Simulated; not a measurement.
## CdS (Hawleyite, F-43m): from the cell to its phonons

Task: relax CdS (Hawleyite, F-43m), then find its harmonic phonons.

Method: DFT PBE, scalar-relativistic, plane waves, PAW.

### 1. The structure

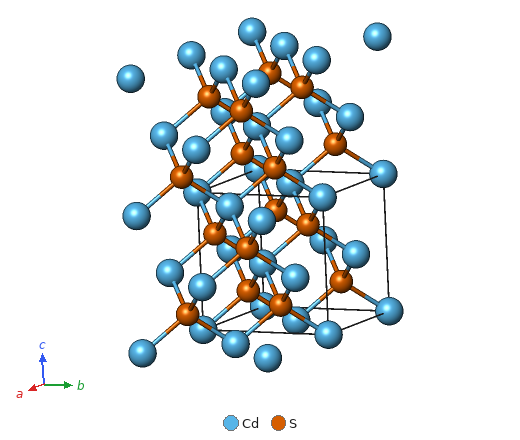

The cell as given, slightly off an axis (cadmium blue, sulfur orange). 2×1×2 cells are drawn. This picture shows the conventional cell, with its axes. Bonds to atoms that aren't drawn are left out. Some periodic images of atoms are drawn too.

### 2. Bringing the structure to rest

The cell and atoms are relaxed, since residual forces and stress would shift the frequencies.

Contents of input.yaml:

```yaml
crystal:
  lattice:
    - [0.0, 2.9165, 2.9165]
    - [2.9165, 0.0, 2.9165]
    - [2.9165, 2.9165, 0.0]
  atoms:
    - { symbol: Cd, position: [0.0, 0.0, 0.0] }
    - { symbol: S, position: [0.25, 0.25, 0.25] }
kpoints:
  mp_grid: { grid: [8, 8, 8] }
hamiltonian:
  xc: pbe
scf:
  occupations: { method: gaussian, width: 0.02 }
output:
  forces: true
  stress: true
  eigenvalues: true
relax:
  adjacent_minimum: "off"
  f_tol: 0.005
  max_steps: 80
  cell: { stress_tol: 0.05 }
```

On the command line:

```
> dft run input.yaml --threads 4 --pin off --max-ram 7168MiB --backend cpu --events-out ev --progress --plain --runs-dir out
```

Numbers of over 12 decimals in the logs are rounded to 6 here.

The program printed:

```text
Engine: dft, x86_64-unknown-linux-gnu
Pseudopotentials: kind: paw
Pseudopotential: Cd, paw, valence charge 20, recommended cutoff 420 eV (normal), Cd.paw
Pseudopotential: S, paw, valence charge 6, recommended cutoff 420 eV (normal), S.paw
Functional definition: PBE
  parameter kappa = 0.804
  parameter beta = 0.066725
  exchange = pbe_x(kappa = kappa, mu = beta*pi^2/3)
  correlation = pbe_c(beta = beta)
Crystal: 2 atoms, lattice volume = 49.615 Å³
Basis set: ecut = 420 eV, 941 PW (Γ), exchange–correlation on 60×60×60 points (8 copies of the dense FFT grid, shifted against one another)
Bands: 17, of which v1, the nominal top of the filled ones, is band 13 counted from 1 (12 counted from 0)
Symmetry: 24 space group operations
Space group: F-43m (ITA 216), of the structure as read, at distance tolerance 3.7e-5 Å
k-points: 29 of 512 (time reversal used)
Non-local potential: Cd, projectors of the file, l = 0: 3, l = 1: 2, l = 2: 2, l = 3: 1
Non-local potential: S, projectors of the file, l = 0: 2, l = 1: 2, l = 2: 2
PAW form: soft (Blöchl's): semilocal exchange-correlation on the pseudo side does not see the compensation charge
PAW one-centre angular grid: Cd, 590 points (default); XC on 64 Gauss nodes
PAW one-centre angular grid: S, 110 points (default); XC on 64 Gauss nodes
Initial density: superposition of atomic densities (neutral atoms: chi_scale 0, normalization atom), corrected by the library's trained network
Initial wavefunctions: pseudopotential atomic-orbital guess
Functional: x = pbe(κ = 0.804, μ = 0.219515), c = pbe(β = 0.066725)
SCF iter   1: F=—  HF=-9157.807087 eV  |F-HF|=—  |Δ(HF+E_count)|=         —  Δρ=5.91e-4  dr2=2.14e-4  ethr=1.77e-3  ⟨swp⟩=5.8  Hψ=2517  notcnv=0
preconditioner: auto → none  [insulator: Δε(μ)=1.140 eV  Ē_g=12.375 eV  σ=0.020 eV  W_gap=1.00  n_scr=14 (ndim 8)  ℏωp=22.4 eV  f_vac=0.128  D(μ)=0.00/eV (n_scr^D=0)  ε∞_Penn≈4.3]
SCF iter   2: F=—  HF=-9157.807767 eV  |F-HF|=—  |Δ(HF+E_count)|=   6.80e-4  Δρ=3.29e-4  dr2=3.10e-5  ethr=8.22e-7  ⟨swp⟩=2.5  Hψ=1158  notcnv=0
SCF iter   3: F=—  HF=-9157.807796 eV  |F-HF|=—  |Δ(HF+E_count)|=   2.86e-5  Δρ=1.16e-4  dr2=3.04e-6  ethr=1.19e-7  ⟨swp⟩=2.0  Hψ=725  notcnv=0
SCF iter   4: F=—  HF=-9157.807816 eV  |F-HF|=—  |Δ(HF+E_count)|=   1.95e-5  Δρ=3.24e-5  dr2=2.43e-7  ethr=1.17e-8  ⟨swp⟩=2.0  Hψ=754  notcnv=0
iter 5 did not close the SCF: its close was put off for the readings that it lacked (scf_convergence_deferred on its scf_iter line)
SCF iter   5: F=-9157.807818 eV  HF=-9157.807818 eV  |F-HF|=4.51e-8  |Δ(HF+E_count)|=   1.92e-6  Δρ=6.87e-6  dr2=3.36e-8  ethr=9.33e-10  ⟨swp⟩=2.0  Hψ=754  notcnv=0
SCF iter   6: F=-9157.807818 eV  HF=-9157.807818 eV  |F-HF|=2.57e-9  |Δ(HF+E_count)|=   5.97e-8  Δρ=2.92e-6  dr2=2.97e-9  ethr=1.29e-10  ⟨swp⟩=2.0  Hψ=1740  notcnv=0
SCF 1 converged in 6 iterations: F = -9157.807818 eV  dr2 = 2.97e-9
  greatest PAW one-centre occupation: 1.000 electrons in one spin orbital (limit 2), on the Cd atom at site 0 (counted from 0), in its partial waves of l = 0
relax step   1: F+E_penalty+E_count = -9157.80781762 eV  Δ(F+E_penalty+E_count) = +0.000e0 eV  max|allowed force component| = 1.434e-16 eV/Å  Δτ_max = 0.0000 Å  P = +2.848 GPa  Ω = 49.615 Å³  (6 SCF iters, dr2 threshold 1.00e-7 eV, accepted)
Crystal: 2 atoms, lattice volume = 51.912 Å³
Basis set: ecut = 420 eV, 965 PW (Γ), exchange–correlation on 60×60×60 points (8 copies of the dense FFT grid, shifted against one another)
Initial density: handed on by an earlier stage of this run
Initial wavefunctions: those handed on with the density
iter 1 solved again at ethr=4.34e-6 eV; its pass at ethr=3.10e-3 eV (dr2=1.13e-3 eV) is discarded
SCF iter   1: F=—  HF=-9157.828123 eV  |F-HF|=—  |Δ(HF+E_count)|=         —  Δρ=1.27e-3  dr2=1.16e-3  ethr=4.34e-6  ⟨swp⟩=1.4  Hψ=3045  notcnv=0
preconditioner: auto → none  [insulator: Δε(μ)=1.040 eV  Ē_g=12.180 eV  σ=0.020 eV  W_gap=1.00  n_scr=14 (ndim 8)  ℏωp=21.9 eV  f_vac=0.146  D(μ)=0.00/eV (n_scr^D=0)  ε∞_Penn≈4.2]
SCF iter   2: F=—  HF=-9157.827932 eV  |F-HF|=—  |Δ(HF+E_count)|=   1.91e-4  Δρ=4.83e-4  dr2=1.38e-4  ethr=4.34e-6  ⟨swp⟩=2.0  Hψ=819  notcnv=0
SCF iter   3: F=—  HF=-9157.827926 eV  |F-HF|=—  |Δ(HF+E_count)|=   6.20e-6  Δρ=2.61e-4  dr2=3.14e-5  ethr=5.33e-7  ⟨swp⟩=2.7  Hψ=719  notcnv=0
SCF iter   4: F=—  HF=-9157.827934 eV  |F-HF|=—  |Δ(HF+E_count)|=   8.40e-6  Δρ=7.12e-5  dr2=1.94e-6  ethr=1.21e-7  ⟨swp⟩=2.0  Hψ=737  notcnv=0
SCF iter   5: F=-9157.827934 eV  HF=-9157.827934 eV  |F-HF|=1.66e-7  |Δ(HF+E_count)|=   5.53e-8  Δρ=1.77e-5  dr2=1.14e-7  ethr=7.69e-10  ⟨swp⟩=2.8  Hψ=1939  notcnv=0
SCF 2 converged in 5 iterations: F = -9157.827934 eV  dr2 = 1.14e-7
relax step   2: F+E_penalty+E_count = -9157.82793438 eV  Δ(F+E_penalty+E_count) = -2.012e-2 eV  max|allowed force component| = 6.939e-17 eV/Å  Δτ_max = 0.0000 Å  P = +0.141 GPa  Ω = 51.912 Å³  energy of the carried Pulay correction = -5.114e-4 eV  (5 SCF iters, dr2 threshold 2.00e-7 eV, accepted)
Crystal: 2 atoms, lattice volume = 52.038 Å³
iter 1 solved again at ethr=1.96e-8 eV; its pass at ethr=3.10e-3 eV (dr2=5.09e-6 eV) is discarded
SCF iter   1: F=—  HF=-9157.827973 eV  |F-HF|=—  |Δ(HF+E_count)|=         —  Δρ=6.41e-5  dr2=3.11e-6  ethr=1.96e-8  ⟨swp⟩=2.0  Hψ=2888  notcnv=0
preconditioner: auto → none  [insulator: Δε(μ)=1.041 eV  Ē_g=12.168 eV  σ=0.020 eV  W_gap=1.00  n_scr=14 (ndim 8)  ℏωp=21.8 eV  f_vac=0.140  D(μ)=0.00/eV (n_scr^D=0)  ε∞_Penn≈4.2]
SCF iter   2: F=—  HF=-9157.827967 eV  |F-HF|=—  |Δ(HF+E_count)|=   5.55e-6  Δρ=2.82e-5  dr2=4.51e-7  ethr=1.19e-8  ⟨swp⟩=2.0  Hψ=754  notcnv=0
SCF iter   3: F=—  HF=-9157.827968 eV  |F-HF|=—  |Δ(HF+E_count)|=   2.09e-7  Δρ=1.55e-5  dr2=1.18e-7  ethr=1.73e-9  ⟨swp⟩=2.5  Hψ=700  notcnv=0
SCF iter   4: F=-9157.827968 eV  HF=-9157.827968 eV  |F-HF|=2.72e-9  |Δ(HF+E_count)|=   9.24e-8  Δρ=4.40e-6  dr2=7.29e-9  ethr=1.92e-10  ⟨swp⟩=5.0  Hψ=2095  notcnv=0
SCF 3 converged in 4 iterations: F = -9157.827968 eV  dr2 = 7.29e-9
relax step   3: F+E_penalty+E_count = -9157.82796765 eV  Δ(F+E_penalty+E_count) = -3.327e-5 eV  max|allowed force component| = 7.401e-17 eV/Å  Δτ_max = 0.0000 Å  P = +0.012 GPa  Ω = 52.038 Å³  energy of the carried Pulay correction = -5.386e-4 eV  (4 SCF iters, dr2 threshold 5.00e-8 eV, accepted)
Initial wavefunctions: pseudopotential atomic-orbital guess (no wavefunctions were taken with the density)
iter 1 solved again at ethr=1.12e-7 eV; its pass at ethr=3.10e-3 eV (dr2=2.90e-5 eV) is discarded
SCF iter   1: F=—  HF=-9157.828466 eV  |F-HF|=—  |Δ(HF+E_count)|=         —  Δρ=9.87e-5  dr2=9.29e-7  ethr=1.12e-7  ⟨swp⟩=3.0  Hψ=3788  notcnv=0
preconditioner: auto → none  [insulator: Δε(μ)=1.042 eV  Ē_g=12.168 eV  σ=0.020 eV  W_gap=1.00  n_scr=14 (ndim 8)  ℏωp=21.8 eV  f_vac=0.140  D(μ)=0.00/eV (n_scr^D=0)  ε∞_Penn≈4.2]
SCF iter   2: F=—  HF=-9157.828470 eV  |F-HF|=—  |Δ(HF+E_count)|=   3.74e-6  Δρ=4.20e-5  dr2=2.40e-7  ethr=3.57e-9  ⟨swp⟩=2.0  Hψ=783  notcnv=0
SCF iter   3: F=—  HF=-9157.828470 eV  |F-HF|=—  |Δ(HF+E_count)|=   2.59e-7  Δρ=1.66e-5  dr2=4.20e-8  ethr=9.23e-10  ⟨swp⟩=2.0  Hψ=717  notcnv=0
SCF iter   4: F=—  HF=-9157.828470 eV  |F-HF|=—  |Δ(HF+E_count)|=   2.96e-8  Δρ=2.87e-6  dr2=3.03e-9  ethr=1.61e-10  ⟨swp⟩=2.0  Hψ=841  notcnv=0
SCF iter   5: F=—  HF=-9157.828470 eV  |F-HF|=—  |Δ(HF+E_count)|=  4.69e-10  Δρ=1.06e-6  dr2=1.64e-10  ethr=1.16e-11  ⟨swp⟩=2.0  Hψ=682  notcnv=0
SCF iter   6: F=-9157.828470 eV  HF=-9157.828470 eV  |F-HF|=7.28e-12  |Δ(HF+E_count)|=  3.24e-10  Δρ=1.11e-7  dr2=1.94e-12  ethr=1.00e-12  ⟨swp⟩=5.2  Hψ=2009  notcnv=0
SCF 4 converged in 6 iterations: F = -9157.828470 eV  dr2 = 1.94e-12
relax step   4: F+E_penalty+E_count = -9157.82847031 eV  Δ(F+E_penalty+E_count) = -5.027e-4 eV  max|allowed force component| = 7.980e-17 eV/Å  Δτ_max = 0.0000 Å  P = +0.006 GPa  Ω = 52.038 Å³  stress off target by 6.32e-3 GPa  SCF on the basis re-selected at this cell (its energy is not comparable with the rows above)  (6 SCF iters)
basis re-selected at this cell: Δ(F+E_penalty+E_count) = -5.027e-4 eV, ΔP = -0.006 GPa vs the last step (what re-selecting the basis moved, of the pressure what is left beyond the Pulay correction that the steps carried, after the strain that the cell walked since its last selection, with what the two solves' SCF thresholds leave and, on support functions, any second-order correction that the steps lacked; it is no m [...]
SCF converged after 6 iterations
Free energy (F): -9157.828470 eV
Harris-Foulkes:  -9157.828470 eV  (|F-HF|=7.28e-12)
Internal energy: -9157.828470 eV  (E = F + TS)
E sigma→0 (E₀):  -9157.828470 eV
Fermi energy:    6.775944 eV
--- Per-component energies (eV) ---
  E_band       = -520.638621
  E_kinetic    = 610.840230
  E_local      = -4082.749315  (includes V_loc(G=0)·N_el)
  E_nonlocal   = 62.198115
  E_hartree    = 1871.525527
  E_xc         = -273.397252
  E_vxc        = -308.430047  (∫ρ·V_xc dr)
  E_paw        = -4683.904915  (= ΣΔE_a)
  E_vpaw       = -545.548725  (= ΣTr[D̂ρ^β])
  E_aug_tail   = 0.000015  (compensation charges beyond the density's cutoff)
  E_ewald      = -2662.340875
  E_smearing   = -0.000000  (= −TS)
  E_closure    = -0.000000  (closes the sum)
  Σ components = -9157.828470   (vs F -9157.828470, Δ=0.00e0)
--- Forces (eV/Å), atoms counted from 1 ---
  atom   1  Cd     0.00000000    -0.00000000    -0.00000000
  atom   2  S     -0.00000000     0.00000000     0.00000000
  max |Σ_I F_I| component: 8.67e-17 eV/Å
--- Stress (GPa, compression-positive) ---
        0.006316      -0.000000       0.000000
       -0.000000       0.006316      -0.000000
        0.000000      -0.000000       0.006316
  P = ⅓ Tr σ = 0.0063 GPa (0.063 kbar)
--- Band table (eV; the first three rows and the last of 29) ---
  k-point 0: bands = [... 9 lower, -0.8898, 6.2549, 6.2549, 6.2549, 7.2966, 12.7865, 12.7865, 12.7865]
  k-point 1: bands = [... 9 lower, -0.8906, 5.2626, 6.1442, 6.1442, 8.1293, 12.5144, 12.9722, 12.9722]
  k-point 2: bands = [... 9 lower, -0.8858, 3.8771, 5.8940, 5.8940, 8.9297, 12.4743, 13.2632, 13.2632]
  k-point 28: bands = [... 9 lower, -0.3339, 2.5808, 4.1965, 4.2344, 11.4729, 11.6911, 13.3830, 14.2913]
--- Relaxed structure (3 steps of the walk, 3 accepted, 1 SCFs on fresh bases) ---
  F+E_penalty+E_count = -9157.82847031 eV   max|allowed force component| = 7.980e-17 eV/Å   (the final SCF, on the basis selected at the relaxed cell)
  cell:  # Å, volume = 52.0377 Å³
    - [0, 2.963211, 2.963211]
    - [2.963211, 0, 2.963211]
    - [2.963211, 2.963211, 0]
  atoms:
    - { symbol: Cd, position: [0, 0, 0] }
    - { symbol: S, position: [0.25, 0.25, 0.25] }
```

The job ended after 3.7 s (4 threads of AMD EPYC 7R43, shared host; peak memory 0.41 GiB; 12 s of CPU time).

Relaxation path:

```csv
step,energy less that of the first step (eV),largest force component (eV/Å),pressure (GPa),volume (Å³)
1,0.0000,0.0000,2.85,49.62
2,-0.0201,0.0000,0.14,51.91
3,-0.0202,0.0000,0.01,52.04
4*,-0.0207,0.0000,0.01,52.04
```

Relaxation steps marked * repeat the geometry before them on a plane-wave basis chosen anew for their cell, so energy and pressure can jump there.

Forces are held to the 24 operations that the run works with; a distortion that breaks them can't arise in this run.

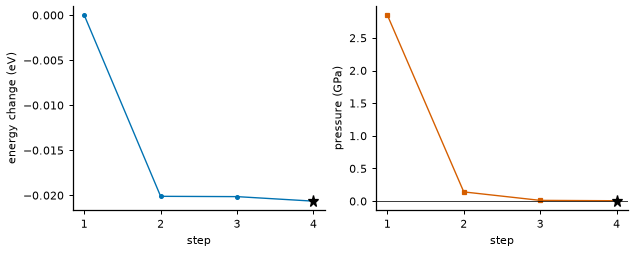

Energy and pressure along the relaxation. Stars mark steps on a basis chosen anew.

```csv
"conventional cell, symmetrised",before,after,change
a (Å),5.833,5.926,+1.6 %
b (Å),5.833,5.926,+1.6 %
c (Å),5.833,5.926,+1.6 %
volume (Å³/atom),24.81,26.02,+4.9 %
```

Final coordinates:

```xyz
2
Lattice="0.0000 2.9632 2.9632 2.9632 0.0000 2.9632 2.9632 2.9632 0.0000" Properties=species:S:1:pos:R:3 pbc="T T T"
Cd    0.0000    0.0000    0.0000
S     1.4816    1.4816    1.4816
```

This step gave:

```
pressure           : 0.006316 GPa
gap on the k-mesh  : 1.042 eV
volume per atom    : 26.02 Å³
direct gap on mesh : 1.042 eV
```

In this step the volume went from 24.81 to 26.02 Å³/atom.

### 3. Tight relaxation

Phonons need a cell at rest on their own settings, so the relaxation is repeated with tight tolerances on forces and stress, using the mesh and the filling of the phonon run that follows.

input.yaml, the sections that differ from step 2:

```yaml
crystal:
  lattice:
    - [0.0, 2.9632110722, 2.9632110722]
    - [2.9632110722, 0.0, 2.9632110722]
    - [2.9632110722, 2.9632110722, 0.0]
  atoms:
    - { symbol: Cd, position: [0.0, 0.0, 0.0] }
    - { symbol: S, position: [0.25, 0.25, 0.25] }
scf:
  occupations: { method: fixed }
relax:
  adjacent_minimum: "off"
  f_tol: 0.001
  max_steps: 60
  cell: { stress_tol: 0.01 }
# kpoints, hamiltonian, output: as in step 2
```

The program printed:

```text
[...]
Crystal: 2 atoms, lattice volume = 52.038 Å³
Basis set: ecut = 420 eV, 965 PW (Γ), exchange–correlation on 60×60×60 points (8 copies of the dense FFT grid, shifted against one another)
Bands: 17, of which v1, the nominal top of the filled ones, is band 13 counted from 1 (12 counted from 0)
Symmetry: 24 space group operations
[...]
k-points: 29 of 512 (time reversal used)
[...]
k-point 28: bands = [... 9 lower, -0.3339, 2.5808, 4.1965, 4.2344, 11.4729, 11.6911, 13.3830, 14.2913]
--- Relaxed structure (1 steps of the walk, 1 accepted, 1 SCFs on fresh bases) ---
[...]
cell:  # Å, volume = 52.0377 Å³
    - [0.0, 2.9632110722, 2.9632110722]
    - [2.9632110722, 0.0, 2.9632110722]
    - [2.9632110722, 2.9632110722, 0.0]
  atoms:
    - { symbol: Cd, position: [0.0, 0.0, 0.0] }
    - { symbol: S, position: [0.25, 0.25, 0.25] }
[key lines of the parts left out:]
SCF converged after 5 iterations
Free energy (F): -9157.828470 eV
Fermi energy:    6.254903 eV
P = ⅓ Tr σ = 0.0063 GPa (0.063 kbar)
```

Run time: 1.9 s. Hardware: 4 threads; peak memory 0.4 GiB.

Little changed from the start: no atom moved by 0.005 Å and no cell edge by 0.1 %.

The forces vanish by symmetry and the pressure is 0.006 GPa, within the tolerances set. The cell now holds 26.02 Å³/atom.

(Part 1 of 2 ends here.)

[Logs are printed without paths, hosts, clocks, repeated set-up lines and the standing remarks that a program may print on its own settings, such as how far it seeks lower states.]

[Hosts, paths, dates, database ids (printed as entryN), source tags and the programs' standing remarks are cut or masked in the printed files.]
